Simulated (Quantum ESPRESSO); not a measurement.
# How a distortion at fixed volume moves the moments of NiS

Aim: follow moments and order energies of NiS with a distortion at fixed volume.

Calculated with Quantum ESPRESSO 7.5; LDA with U = 6 eV on Ni d (ortho-atomic projectors); plane waves with GBRV 1.5 LDA potentials, no spin-orbit coupling.

## 1. The structure

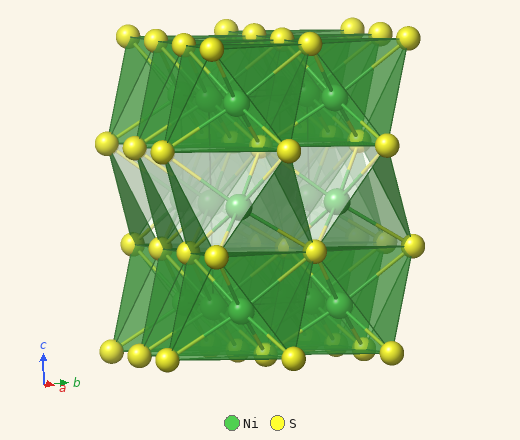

The starting structure, seen slightly off an axis (nickel green, sulfur yellow). 2×1×1 cells are drawn. Some periodic images of atoms are drawn too.

The cell comes from the Crystallography Open Database.

## 2. Factor along z 0.92, ferro ++

Lengths along Cartesian z scale by the factor and those normal to it by its inverse root. Atoms keep their fractional places. Seeded atoms are those given a starting moment.

Contents of pw.in:

```
&CONTROL
  calculation = 'scf'
  prefix = 'pwscf'
  outdir = './tmp'
  pseudo_dir = './pseudo'
  disk_io = 'nowf'
  tprnfor = .true.
  tstress = .true.
/
&SYSTEM
  ibrav = 0
  nat = 4
  ntyp = 2
  ecutwfc = 40
  ecutrho = 280
  nbnd = 41
  occupations = 'smearing'
  smearing = 'fd'
  degauss = 0.00367493
  nspin = 2
  starting_magnetization(1) = 0.1111
  starting_magnetization(2) = 0
/
&ELECTRONS
  conv_thr = 8d-09
  electron_maxstep = 150
  mixing_beta = 0.3
  mixing_mode = 'TF'
/
ATOMIC_SPECIES
Ni     58.6934 ni_lda_v1.4.uspp.F.UPF
S      32.0600 s_lda_v1.4.uspp.F.UPF
CELL_PARAMETERS angstrom
   3.5922863254    0.0000000000    0.0000000000
  -1.7961431627    3.1110112155    0.0000000000
   0.0000000000    0.0000000000    4.9726000000
ATOMIC_POSITIONS crystal
Ni      0.0000000000    0.0000000000    0.0000000000
Ni      0.0000000000    0.0000000000    0.5000000000
S       0.3333333333    0.6666666667    0.2750000000
S       0.6666666667    0.3333333333    0.7750000000
K_POINTS automatic
8 8 4 0 0 0
HUBBARD {ortho-atomic}
U Ni-3d 6.0000
```

Launch:

```
$ OMP_NUM_THREADS=1 mpirun -n 2 pw.x -nk 2 -in pw.in > pw.out
```

Output:

```text
Program PWSCF v.7.5 starts

     Message from routine setup:
     using ibrav=0 with symmetry is DISCOURAGED, use correct ibrav instead

     K-points division:     npool     =       2
     Subspace diagonalization in iterative solution of the eigenvalue problem:

     bravais-lattice index     =            0
     lattice parameter (alat)  =       6.7884  a.u.
     unit-cell volume          =     375.0185 (a.u.)^3
     number of atoms/cell      =            4
     number of atomic types    =            2
     number of electrons       =        48.00
     number of Kohn-Sham states=           41
     kinetic-energy cutoff     =      40.0000  Ry
     charge density cutoff     =     280.0000  Ry
     scf convergence threshold =      8.0E-09
     mixing beta               =       0.3000
     number of iterations used =            8  TF        mixing
     Exchange-correlation=  SLA  PZ   NOGX NOGC
                           (   1   1   0   0   0   0   0)
     Hubbard projectors: ortho-atomic
     Hubbard parameters of DFT+U (Dudarev formulation) in eV:
     U(Ni-3d) =  6.0000

     Internal variables: lda_plus_u =T, lda_plus_u_kind = 0

     Internal variables: orbital_resolved =F, hub_pot_fix =F, apply_U = F

     celldm(1)=   6.788437  celldm(2)=   0.000000  celldm(3)=   0.000000
     celldm(4)=   0.000000  celldm(5)=   0.000000  celldm(6)=   0.000000

     crystal axes: (cart. coord. in units of alat)
               a(1) = (   1.000000   0.000000   0.000000 )
               a(2) = (  -0.500000   0.866025   0.000000 )
               a(3) = (   0.000000   0.000000   1.384244 )

     reciprocal axes: (cart. coord. in units 2 pi/alat)
               b(1) = (  1.000000  0.577350 -0.000000 )
               b(2) = (  0.000000  1.154701  0.000000 )
               b(3) = (  0.000000 -0.000000  0.722416 )

     PseudoPot. # 1 for Ni read from file:
     ni_lda_v1.4.uspp.F.UPF
     Pseudo is Ultrasoft + core correction, Zval = 18.0

     PseudoPot. # 2 for S  read from file:
     s_lda_v1.4.uspp.F.UPF
     Pseudo is Ultrasoft + core correction, Zval =  6.0

     atomic species   valence    mass     pseudopotential
     Ni               18.00    58.69340     Ni( 1.00)
     S                 6.00    32.06000     S ( 1.00)

     Starting magnetic structure
     atomic species   magnetization
     Ni              0.111
     S               0.000

     12 Sym. Ops. (no inversion) found ( 6 have fractional translation)

   Cartesian axes

     site n.     atom                  positions (alat units)
         1        Ni     tau(   1) = (   0.0000000   0.0000000   0.0000000  )
         2        Ni     tau(   2) = (   0.0000000   0.0000000   0.6921219  )
         3        S      tau(   3) = (  -0.0000000   0.5773503   0.3806670  )
         4        S      tau(   4) = (   0.5000000   0.2886751   1.0727889  )

     number of k points=    30  Fermi-Dirac smearing, width (Ry)=  0.0037
                       cart. coord. in units 2pi/alat
        k(    1) = (   0.0000000   0.0000000   0.0000000), wk =   0.0039062
        k(    2) = (   0.0000000   0.0000000   0.1806040), wk =   0.0078125
        k(    3) = (   0.0000000   0.0000000  -0.3612081), wk =   0.0039062
        k(    4) = (   0.0000000   0.1443376   0.0000000), wk =   0.0234375
        k(    5) = (   0.0000000   0.1443376   0.1806040), wk =   0.0468750
        [... 25 further k-points ...]

     Dense  grid:    29559 G-vectors     FFT dimensions: (  40,  40,  54)

     Smooth grid:    12859 G-vectors     FFT dimensions: (  27,  27,  40)

     Check: negative core charge=   -0.000009
     Generating pointlists ...
     new r_m :   0.2706 (alat units)  1.8370 (a.u.) for type    1
     new r_m :   0.2706 (alat units)  1.8370 (a.u.) for type    2

     Initial potential from superposition of free atoms

     starting charge      43.9999, renormalised to      48.0000

     STARTING HUBBARD OCCUPATIONS:

     =================== HUBBARD OCCUPATIONS ===================
     ------------------------ ATOM    1 ------------------------
     Tr[ns(  1)] (up, down, total) =   5.00000  3.00000  8.00000
     Atomic magnetic moment for atom   1 =   2.00000
     [... lines left out ...]
     ------------------------ ATOM    2 ------------------------
     Tr[ns(  2)] (up, down, total) =   5.00000  3.00000  8.00000
     Atomic magnetic moment for atom   2 =   2.00000
     [... lines left out ...]
     Number of occupied Hubbard levels =   16.0000

     Atomic wfc used for Hubbard projectors are orthogonalized

     Starting wfcs are   34 randomized atomic wfcs +    7 random wfcs

     Self-consistent Calculation

     iteration #  1     ecut=    40.00 Ry     beta= 0.30
     Davidson diagonalization with overlap
     ethr =  1.00E-02,  avg # of iterations =  7.2

     =================== HUBBARD OCCUPATIONS ===================
     ------------------------ ATOM    1 ------------------------
     Tr[ns(  1)] (up, down, total) =   1.40313  0.58324  1.98637
     Atomic magnetic moment for atom   1 =   0.81990
     [... lines left out ...]
     ------------------------ ATOM    2 ------------------------
     Tr[ns(  2)] (up, down, total) =   1.40313  0.58324  1.98637
     Atomic magnetic moment for atom   2 =   0.81990
     [... lines left out ...]
     Number of occupied Hubbard levels =    3.9727

     total energy              =    -723.87771304 Ry
     estimated scf accuracy    <      90.31292403 Ry

     total magnetization       =     1.74 Bohr mag/cell
     absolute magnetization    =     1.93 Bohr mag/cell

     iteration #  2     ecut=    40.00 Ry     beta= 0.30
     Davidson diagonalization with overlap
     ethr =  1.00E-02,  avg # of iterations =  3.0

     total energy              =    -733.21737486 Ry
     estimated scf accuracy    <       2.19676800 Ry

     total magnetization       =     2.66 Bohr mag/cell
     absolute magnetization    =     2.72 Bohr mag/cell

     [... further iterations left out ...]

     iteration # 20     ecut=    40.00 Ry     beta= 0.30
     Davidson diagonalization with overlap
     ethr =  3.68E-11,  avg # of iterations =  4.8

     total energy              =    -734.24521891 Ry
     estimated scf accuracy    <          1.0E-08 Ry

     total magnetization       =     3.46 Bohr mag/cell
     absolute magnetization    =     3.47 Bohr mag/cell

     iteration # 21     ecut=    40.00 Ry     beta= 0.30
     Davidson diagonalization with overlap
     ethr =  2.08E-11,  avg # of iterations =  1.8

     Magnetic moment per site  (integrated on atomic sphere of radius R)
     atom   1 (R=0.271)  charge= 16.3249  magn=  1.3672
     atom   2 (R=0.271)  charge= 16.3249  magn=  1.3672
     atom   3 (R=0.271)  charge=  3.9847  magn=  0.2475
     atom   4 (R=0.271)  charge=  3.9847  magn=  0.2475

     End of self-consistent calculation

     =================== HUBBARD OCCUPATIONS ===================
     ------------------------ ATOM    1 ------------------------
     Tr[ns(  1)] (up, down, total) =   4.91149  3.57240  8.48389
     Atomic magnetic moment for atom   1 =   1.33910
     [... lines left out ...]
     ------------------------ ATOM    2 ------------------------
     Tr[ns(  2)] (up, down, total) =   4.91149  3.57240  8.48389
     Atomic magnetic moment for atom   2 =   1.33910
     [... lines left out ...]
     Number of occupied Hubbard levels =   16.9678

     [... lines left out ...]
     the Fermi energy is    12.0657 ev

!    total energy              =    -734.24521892 Ry
     estimated scf accuracy    <          7.0E-09 Ry
     smearing contrib. (-TS)   =      -0.00188100 Ry
     internal energy E=F+TS    =    -734.24333792 Ry

     The total energy is F=E-TS. E is the sum of the following terms:
     one-electron contribution =    -533.18734029 Ry
     hartree contribution      =     290.11922688 Ry
     xc contribution           =     -87.18089939 Ry
     ewald contribution        =    -404.26742661 Ry
     Hubbard energy            =       0.27310149 Ry

     total magnetization       =     3.46 Bohr mag/cell
     absolute magnetization    =     3.47 Bohr mag/cell

     convergence has been achieved in  21 iterations

     Forces acting on atoms (cartesian axes, Ry/au):

     atom    1 type  1   force =    -0.00000000   -0.00000000    0.01670596
     atom    2 type  1   force =     0.00000000    0.00000000    0.01670596
     atom    3 type  2   force =     0.00000000    0.00000000   -0.01670596
     atom    4 type  2   force =     0.00000000    0.00000000   -0.01670596

     Total force =     0.033412     Total SCF correction =     0.000022

     Computing stress (Cartesian axis) and pressure

          total   stress  (Ry/bohr**3)                   (kbar)     P=      -10.88
  -0.00042373  -0.00000000   0.00000000          -62.33       -0.00        0.00
  -0.00000000  -0.00042373   0.00000000           -0.00      -62.33        0.00
   0.00000000   0.00000000   0.00062566            0.00        0.00       92.04

=------------------------------------------------------------------------------=
   JOB DONE.
=------------------------------------------------------------------------------=
```

Run time: 2.8 min. Hardware: 2 MPI ranks of Intel Xeon Platinum 8175M at 2.50GHz (Skylake/Cascade Lake), shared host; peak memory 0.32 GiB.

Spin moment in the atom's sphere by atom:

| atom | spin moment in the atom's sphere (μB) |
| --- | --- |
| Ni1 | 1.37 |
| Ni2 | 1.37 |
| S3 | 0.25 |
| S4 | 0.25 |

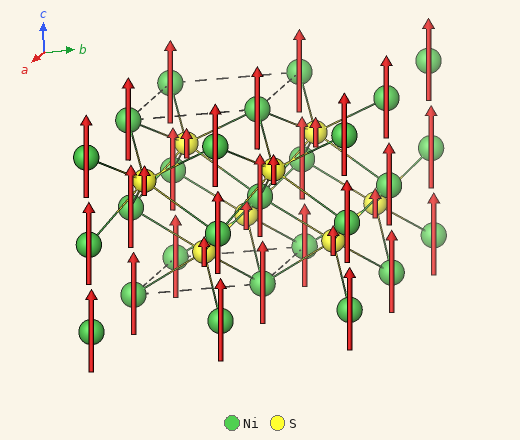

Spin moment in the atom's sphere as arrows, the longest 1.37 μB. Up and down stand for the sign. Arrows give size and sign along the axis of quantisation, drawn up and down the page. Each arrow also spans its atom, so small moments look longer than they are. Bonds to atoms that aren't drawn are left out. 2×2×1 cells are drawn. Some periodic images of atoms are drawn too.

Read from the output:

```yaml
smearing_term_ts: 0.02559 eV
pressure: -1.088 GPa
magnetization: 3.463 μB
absolute_magnetization: 3.471 μB
final_state: ferromagnetic
```

## 3. Factor along z 0.92, antiferro +-

Changes to pw.in since step 2:

```diff
@@ -12,6 +12,6 @@
   nat = 4
-  ntyp = 2
+  ntyp = 3
   ecutwfc = 40
   ecutrho = 280
-  nbnd = 41
+  nbnd = 39
   occupations = 'smearing'
@@ -21,3 +21,4 @@
   starting_magnetization(1) = 0.1111
-  starting_magnetization(2) = 0
+  starting_magnetization(2) = -0.1111
+  starting_magnetization(3) = 0
 /
@@ -30,3 +31,4 @@
 ATOMIC_SPECIES
-Ni     58.6934 ni_lda_v1.4.uspp.F.UPF
+Ni1    58.6934 ni_lda_v1.4.uspp.F.UPF
+Ni2    58.6934 ni_lda_v1.4.uspp.F.UPF
 S      32.0600 s_lda_v1.4.uspp.F.UPF
@@ -37,4 +39,4 @@
 ATOMIC_POSITIONS crystal
-Ni      0.0000000000    0.0000000000    0.0000000000
-Ni      0.0000000000    0.0000000000    0.5000000000
+Ni1     0.0000000000    0.0000000000    0.0000000000
+Ni2     0.0000000000    0.0000000000    0.5000000000
 S       0.3333333333    0.6666666667    0.2750000000
@@ -44,2 +46,3 @@
 HUBBARD {ortho-atomic}
-U Ni-3d 6.0000
+U Ni1-3d 6.0000
+U Ni2-3d 6.0000
```

Output:

```text
     [... lines left out ...]
Program PWSCF v.7.5 starts
     [... lines left out ...]
     number of atoms/cell      =            4
     [... lines left out ...]
     number of electrons       =        48.00
     number of Kohn-Sham states=           39
     kinetic-energy cutoff     =      40.0000  Ry
     charge density cutoff     =     280.0000  Ry
     scf convergence threshold =      8.0E-09
     [... lines left out ...]
      6 Sym. Ops. (no inversion) found
     [... lines left out ...]
     number of k points=    35  Fermi-Dirac smearing, width (Ry)=  0.0037
     [... lines left out ...]
     iteration # 14     ecut=    40.00 Ry     beta= 0.30
     [... lines left out ...]
     Magnetic moment per site  (integrated on atomic sphere of radius R)
     atom   1 (R=0.271)  charge= 16.3441  magn=  1.2745
     atom   2 (R=0.271)  charge= 16.3441  magn= -1.2745
     atom   3 (R=0.271)  charge=  3.9730  magn= -0.0071
     atom   4 (R=0.271)  charge=  3.9730  magn=  0.0071
     [... lines left out ...]
     Tr[ns(  1)] (up, down, total) =   4.89976  3.62605  8.52581
     [... lines left out ...]
     Tr[ns(  2)] (up, down, total) =   3.62605  4.89976  8.52581
     [... lines left out ...]
     the Fermi energy is    12.2952 ev
!    total energy              =    -734.28871727 Ry
     estimated scf accuracy    <          4.2E-09 Ry
     smearing contrib. (-TS)   =      -0.00004459 Ry
     [... lines left out ...]
     total magnetization       =    -0.00 Bohr mag/cell
     absolute magnetization    =     2.88 Bohr mag/cell
     convergence has been achieved in  14 iterations
     [... lines left out ...]
     Total force =     0.046789     Total SCF correction =     0.000014
     [... lines left out ...]
          total   stress  (Ry/bohr**3)                   (kbar)     P=      -42.52
     [... lines left out ...]
```

It took 2.3 min on 2 MPI ranks; peak memory 0.33 GiB.

Spin moment in the atom's sphere by atom:

| atom | spin moment in the atom's sphere (μB) |
| --- | --- |
| Ni1 | 1.27 |
| Ni2 | -1.27 |
| S3 | -0.01 |
| S4 | 0.01 |

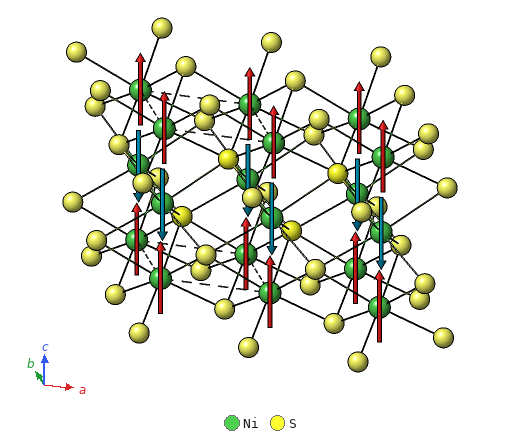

Spin moment in the atom's sphere as arrows, the longest 1.27 μB. Up and down stand for the sign. Arrows give size and sign along the axis of quantisation, drawn up and down the page. The two directions have two colours. 2×1×1 cells are drawn. Some periodic images of atoms are drawn too.

This step gave:

```
smearing term TS       : 6.07e-4 eV
pressure               : -4.252 GPa
magnetization          : 0 μB
absolute magnetization : 2.877 μB
final state            : antiferromagnetic
```

(Part 1 of 2 ends here.)

[Logs and program files are shortened in this print: banners, set-up blocks, solver, clock and traceback lines can be left out without a mark of their own.]

[Logs are printed without paths, hosts, clocks, repeated set-up lines and the standing remarks that a program may print on its own settings, such as how far it seeks lower states.]

[Hosts, paths, dates, database ids (printed as entryN), source tags and the programs' standing remarks are cut or masked in the printed files.]

[Where a cell is said to come from a database of computed structures, the database is the Materials Project.]
